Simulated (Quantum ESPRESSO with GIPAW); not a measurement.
# ¹⁵N powder pattern of SrN₂H₄ at rest

SrN₂H₄, tetragonal, space group I4₁/amd (No. 141). Shieldings were computed by the GIPAW method with PBEsol in Quantum ESPRESSO, after the atoms had been relaxed in the given cell. The plot shows what the N site would give in a powder that doesn't spin, from the shielding tensor alone; couplings to other nuclei are left out, and 2.5 ppm of broadening is added. No reference line is used, so all values count from the isotropic shift.

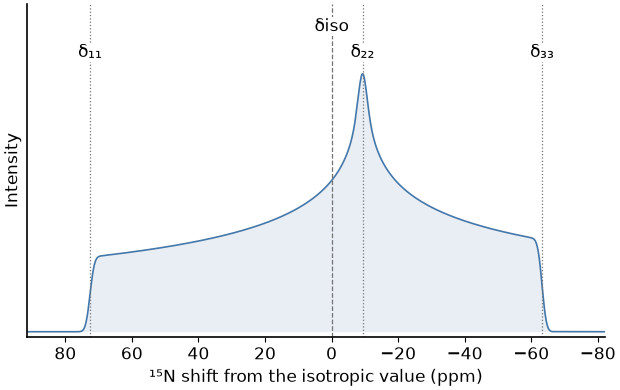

**At which shifts do the tensor's principal values lie?** 72.6, −9.3 and −63.3 ppm: the two ends and the peak between them.

**Where would the line stand under fast magic-angle spinning?** At zero, their mean.

**How large is the span?** 135.9 ppm.

Each N atom has two H at 1.03 Å.

Wall times in the study that this comes from, which may hold more runs than are used here (PBEsol, SrH4N2, 14 atoms, k-mesh 7×7×7, cutoff 55 Ry), all on 4 MPI ranks of Arm Neoverse V1, shared host:

| program | run | wall time |
| --- | --- | --- |
| Quantum ESPRESSO's pw.x | SCF | 92 s |
| Quantum ESPRESSO's gipaw.x | NMR shieldings | 19 min |

Each time is that of one step. Some steps read the files of earlier runs, which need not all be listed here.

[This study's Quantum ESPRESSO runs used a patched development version (8.0dev).]
